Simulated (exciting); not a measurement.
Consider Ag3SI, space group Pm-3m.

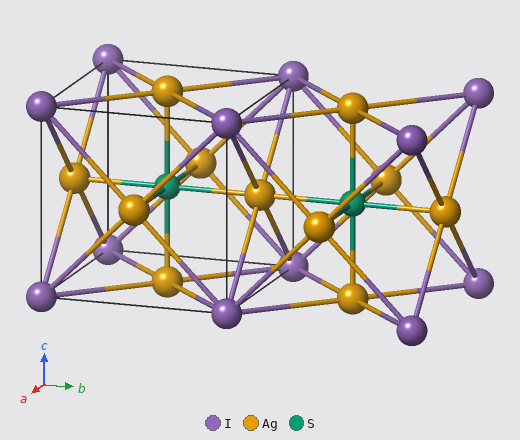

The structure (iodine purple, silver orange, sulfur teal). 1×2×1 cells are drawn. Some periodic images of atoms are drawn too.

```xyz
5
Lattice="4.8900 0.0000 0.0000 0.0000 4.8900 0.0000 0.0000 0.0000 4.8900" Properties=species:S:1:pos:R:3 pbc="T T T"
I     0.0000    0.0000    0.0000
Ag    2.4450    0.0000    2.4450
Ag    0.0000    2.4450    2.4450
Ag    2.4450    2.4450    0.0000
S     2.4450    2.4450    2.4450
```

Absorber: atom 5, with 6 Ag at 2.44 Å (octahedral, site symmetry m-3m). Method: exciting, all-electron LAPW+lo, LDA, exchange and screened direct term (singlet BSE), 3×3×3 shifted k points, 40 conduction bands, |G+q| up to 3 bohr⁻¹, full RPA screening with nempty = 72, Lorentzian half width 0.45 eV.

**Question.** Predict the S K near-edge structure at this level.

Bound core exciton? Undecided on this mesh: the first bright state (over 5 % of the brightest) lies at 0.24 eV from the Kohn–Sham onset and at -0.10 eV from the lowest bare transition of its own mesh; weaker or dark states reach down to -0.05 eV. Maxima (height): 1.9 eV (1.00), 3.3 eV (0.72), 7.1 eV (0.29), 8.9 eV (0.32), 11.9 eV (0.33) and 17.6 eV (0.20).

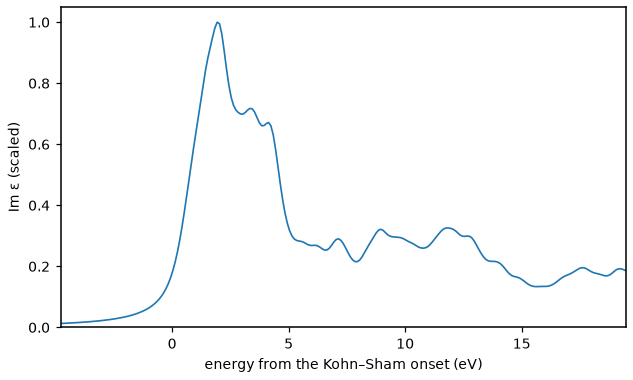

Energy from the Kohn–Sham onset, core level to the lowest empty state found on the meshes used; Im ε in relative units.

Binding energies aren't converged on 27 k points, and fine structure above the first lines is partly noise of the mesh. Exchange and the short-range direct term aren't converged in the kernel cutoff. The zero comes from the unshifted 3×3×3 ground-state mesh; it is exact only where the band minimum lies on that mesh. The structure is a published determination, not relaxed.

Wall times in the study that this comes from, which may hold more runs than are used here (exciting, LDA, LAPW, Ag3SI, 5 atoms, k-mesh 3×3×3), all on 4 MPI ranks of Arm Neoverse V2, shared host:

| run | empty bands | runs | wall time |
| --- | --- | --- | --- |
| SCF | – | 2 | 33 s each |
| core-level BSE | 40 | 1 | 10 min |

Each time is that of one step. Some steps read the files of earlier runs, which need not all be listed here.

[Banner, clock and machine lines of the logs are left out without a mark of their own.]

[Logs are printed without paths, hosts, clocks, repeated set-up lines and the standing remarks that a program may print on its own settings, such as how far it seeks lower states.]

[Hosts, paths, dates, database ids (printed as entryN), source tags and the programs' standing remarks are cut or masked in the printed files.]
